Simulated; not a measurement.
Se: field-gradient calculation

Se (P3₂21, 3 atoms in the cell), computed with DFT, PBE, PAW with the program's default frozen-core files, scalar-relativistic, no spin polarisation.

The structure derives from an entry of the Crystallography Open Database. It belongs to a series of runs on one base structure; here: zz strain of +2 %, PAW files. Figures and captions count atoms from 1; the log counts them from 0 in places.

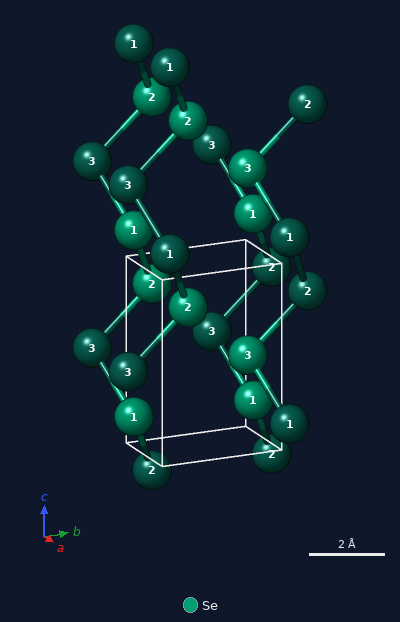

*The structure (ball-and-stick view of the cell of the calculation, repeated 1 × 1 × 2, seen slightly off an axis; neighbours outside the cell are drawn fainter; atoms are numbered from 1 in the order of the input).*

Near neighbours in the crystal (not all of them lie inside the picture): Se has 2 Se at 2.35 Å.

The input:
```yaml
crystal:
  lattice:
    - [4.3551696776, 0.0, 0.0]
    - [-2.1775848388, 3.7716875786, 0.0]
    - [0.0, 0.0, 5.048439]
  atoms:
    - { symbol: Se, position: [0.217, 0.0, 0.1666666667] }
    - { symbol: Se, position: [0.0, 0.217, 0.8333333333] }
    - { symbol: Se, position: [0.783, 0.783, 0.5] }
kpoints:
  mp_grid: { grid: [8, 8, 6] }
scf:
  occupations: { method: fermi_dirac, width: 0.03 }
hamiltonian:
  xc: pbe
  pseudopotentials: { kind: paw }
output:
  forces: true
  stress: true
  eigenvalues: true
  efg: { contact_densities: true }
```

Hardware: 1 thread of Intel Xeon (Sapphire Rapids), 64 GiB of memory available, shared host.

Launch command:
```bash
dft run input.yaml --threads 1 --pin off --max-ram 4096MiB --backend cpu --events-out ev --progress --plain --runs-dir out
```

The program's output:
```
Engine: dft, x86_64-unknown-linux-gnu
Pseudopotentials: kind: paw
Pseudopotential: Se, paw, valence charge 16, recommended cutoff 420 eV (normal), Se.paw
Functional definition: PBE
  parameter kappa = 0.804
  parameter beta = 0.06672455060314922
  exchange = pbe_x(kappa = kappa, mu = beta*pi^2/3)
  correlation = pbe_c(beta = beta)
Crystal: 3 atoms, lattice volume = 82.927 Å³
Basis set: ecut = 420 eV, 1643 PW (Γ), exchange–correlation on 60×60×72 points (8 copies of the dense FFT grid, shifted against one another)
Bands: 29, of which v1, the nominal top of the filled ones, is band 24 counted from 1 (23 counted from 0)
Symmetry: 6 space group operations
Space group: P3221 (ITA 154), of the structure as read, at distance tolerance 4.4e-5 Å
k-points: 50 of 384 (time reversal used)
Non-local potential: Se, projectors of the file, l = 0: 2, l = 1: 2, l = 2: 3, l = 3: 1
PAW form: soft (Blöchl's): semilocal exchange-correlation on the pseudo side does not see the compensation charge
PAW one-centre angular grid: Se, 590 points (default); XC on 64 Gauss nodes
Initial density: superposition of atomic densities (neutral atoms: chi_scale 0, normalization atom), corrected by the library's trained network
Initial wavefunctions: pseudopotential atomic-orbital guess
Functional: x = pbe(κ = 0.804, μ = 0.2195149727645171), c = pbe(β = 0.06672455060314922)
SCF iter   1: F=—  HF=-16407.163620 eV  |F-HF|=—  |Δ(HF+E_count)|=         —  Δρ=1.32e-3  dr2=7.38e-4  ethr=1.77e-3  ⟨swp⟩=6.2  Hψ=6290  notcnv=0
preconditioner: auto → Resta (q_TF=auto, 2.491 Å⁻¹)  ε∞=3.7  [insulator: Δε(μ)=0.969 eV  Ē_g=10.520 eV  σ=0.030 eV  W_gap=1.00  n_scr=22 (ndim 8)  ℏωp=17.3 eV  f_vac=0.106  D(μ)=0.00/eV (n_scr^D=0)  ε∞_Penn≈3.7]
SCF iter   2: F=—  HF=-16407.164115 eV  |F-HF|=—  |Δ(HF+E_count)|=   4.95e-4  Δρ=7.98e-4  dr2=2.65e-4  ethr=1.54e-6  ⟨swp⟩=2.0  Hψ=3230  notcnv=0  defer=33
SCF iter   3: F=—  HF=-16407.164493 eV  |F-HF|=—  |Δ(HF+E_count)|=   3.79e-4  Δρ=3.03e-4  dr2=4.54e-5  ethr=5.52e-7  ⟨swp⟩=3.0  Hψ=2647  notcnv=0  defer=33
SCF iter   4: F=—  HF=-16407.164572 eV  |F-HF|=—  |Δ(HF+E_count)|=   7.89e-5  Δρ=5.82e-5  dr2=1.99e-6  ethr=9.46e-8  ⟨swp⟩=2.0  Hψ=1853  notcnv=0  defer=33
SCF iter   5: F=—  HF=-16407.164574 eV  |F-HF|=—  |Δ(HF+E_count)|=   2.22e-6  Δρ=1.39e-5  dr2=1.74e-7  ethr=4.16e-9  ⟨swp⟩=2.0  Hψ=2603  notcnv=0  defer=33
SCF iter   6: F=-16407.164575 eV  HF=-16407.164575 eV  |F-HF|=1.36e-8  |Δ(HF+E_count)|=   5.04e-7  Δρ=4.56e-6  dr2=1.85e-8  ethr=2.08e-10  ⟨swp⟩=7.1  Hψ=6247  notcnv=0
SCF 1 converged in 6 iterations: F = -16407.164575 eV  dr2 = 1.85e-8
  greatest PAW one-centre occupation: 1.000 electrons in one spin orbital (limit 2), on the Se atom at site 2 (counted from 0), in its partial waves of l = 2
```

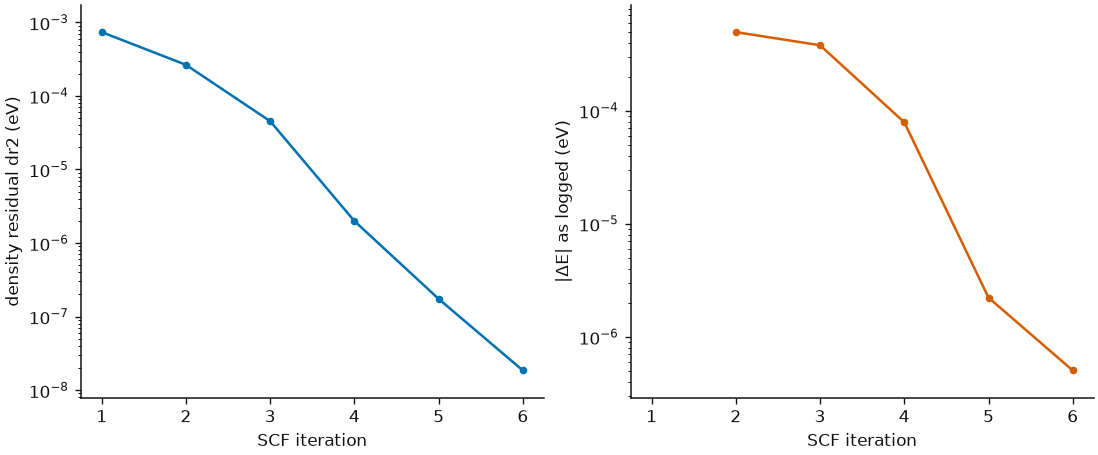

*Convergence of the self-consistent field: density residual dr2 and size of the energy change against the SCF iteration.*

The residual falls at every step.

```
SCF converged after 6 iterations
Free energy (F): -16407.164575 eV
Harris-Foulkes:  -16407.164575 eV  (|F-HF|=1.36e-8)
Internal energy: -16407.164575 eV  (E = F + TS)
E sigma→0 (E₀):  -16407.164575 eV
Fermi energy:    7.161932 eV
--- Per-component energies (eV) ---
  E_band       = -1235.032758
  E_kinetic    = 352.942404
  E_local      = -7837.120520  (includes V_loc(G=0)·N_el)
  E_nonlocal   = -1783.411798
  E_hartree    = 3836.082045
  E_xc         = -311.398087
  E_vxc        = -292.739335  (∫ρ·V_xc dr)
  E_paw        = -5735.727967  (= ΣΔE_a)
  E_vpaw       = 653.126637  (= ΣTr[D̂ρ^β])
  E_aug_tail   = -0.001817  (compensation charges beyond the density's cutoff)
  E_ewald      = -4928.528836
  E_smearing   = -0.000000  (= −TS)
  E_closure    = 0.000000  (closes the sum)
  Σ components = -16407.164575   (vs F -16407.164575, Δ=0.00e0)
--- Forces (eV/Å), atoms counted from 1 ---
  atom   1  Se     0.85214315     0.00000000     0.00000000
  atom   2  Se    -0.42607157     0.73797762     0.00000000
  atom   3  Se    -0.42607157    -0.73797762    -0.00000000
  max |Σ_I F_I| component: 1.11e-16 eV/Å
--- Stress (GPa, compression-positive) ---
        3.308267       0.000000       0.000000
        0.000000       3.308267      -0.000000
        0.000000       0.000000       4.446217
  P = ⅓ Tr σ = 3.6876 GPa (36.876 kbar)
--- PAW observables at the nuclei: V_zz in 10²¹ V/m², potentials from the cell's mean, atoms counted from 1 ---
  atom   1  Se V_zz =   -51.429165   η = 0.3874   by run symmetry: allowed
            electrostatic potential = -4707.506595 V   contact ρ = 262903.087782 e/Å³
  atom   2  Se V_zz =   -51.429165   η = 0.3874   by run symmetry: allowed
            electrostatic potential = -4707.506595 V   contact ρ = 262903.087782 e/Å³
  atom   3  Se V_zz =   -51.429165   η = 0.3874   by run symmetry: allowed
            electrostatic potential = -4707.506595 V   contact ρ = 262903.087782 e/Å³
--- Band table (eV; the first three rows and the last of 50) ---
  k-point 0: bands = ["-41.5550", "-41.5550", "-41.5139", "-41.5032", "-41.5032", "-41.4532", "-41.3342", "-41.3272", "-41.3272", "-41.2751", "-41.2751", "-41.2712", "-41.2497", "-41.2211", "-41.2211", "-9.2201", "-5.0982", "-5.0982", "2.8104", "2.8104", "3.0895", "4.6508", "4.6508", "6.3340", "8.6611", "8.6611", "9.1845", "12.6839", "13.1375"]
  k-point 1: bands = ["-41.5647", "-41.5435", "-41.5149", "-41.5082", "-41.4963", "-41.4564", "-41.3340", "-41.3294", "-41.3250", "-41.2763", "-41.2739", "-41.2713", "-41.2480", "-41.2256", "-41.2179", "-9.0904", "-6.2187", "-3.9874", "2.3610", "3.0878", "3.1490", "4.7469", "4.8452", "6.1291", "8.4132", "8.5017", "8.9371", "13.2963", "13.3647"]
  k-point 2: bands = ["-41.5712", "-41.5323", "-41.5179", "-41.5112", "-41.4872", "-41.4650", "-41.3335", "-41.3313", "-41.3234", "-41.2772", "-41.2729", "-41.2716", "-41.2435", "-41.2312", "-41.2160", "-8.7055", "-7.2355", "-3.0808", "1.8441", "3.2724", "3.2817", "4.9749", "5.2485", "5.6746", "8.0717", "8.1887", "8.4936", "13.1535", "13.9607"]
  k-point 49: bands = ["-41.5734", "-41.5234", "-41.5233", "-41.5122", "-41.4763", "-41.4763", "-41.3327", "-41.3327", "-41.3227", "-41.2779", "-41.2719", "-41.2719", "-41.2383", "-41.2382", "-41.2141", "-7.7268", "-7.6799", "-3.7446", "0.8440", "1.8696", "1.9331", "5.4629", "6.1400", "6.6414", "7.6501", "9.5687", "9.6491", "13.1940", "14.4964"]
```

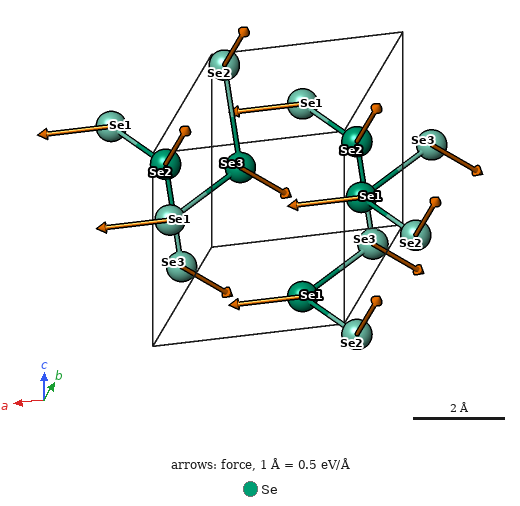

*Forces on the atoms as orange arrows (ball-and-stick view of the cell of the calculation, seen at an oblique angle; neighbours outside the cell are drawn fainter; atoms are numbered from 1 in the order of the input).*

The largest act on all 3 Se atoms (0.85 eV/Å). The geometry is not a stationary point of this energy.

Key numbers:

```json
{"quantity": "outcome", "value": "converged"}
{"quantity": "space group (tolerance 0.01 Å)", "value": "P3₂21 (154)"}
{"quantity": "electrons treated", "value": "48"}
{"quantity": "free energy", "value": "−16407.1646 eV"}
{"quantity": "Fermi energy", "value": "7.162 eV"}
{"quantity": "pressure", "value": "3.69 GPa"}
{"quantity": "field gradient V_zz (10²¹ V/m²)", "value": "Se −51.43, Se −51.43, Se −51.43"}
{"quantity": "largest force (length of the vector)", "value": "0.852 eV/Å"}
{"quantity": "wall time", "value": "6.7 s"}
{"quantity": "peak memory", "value": "0.42 GiB"}
```
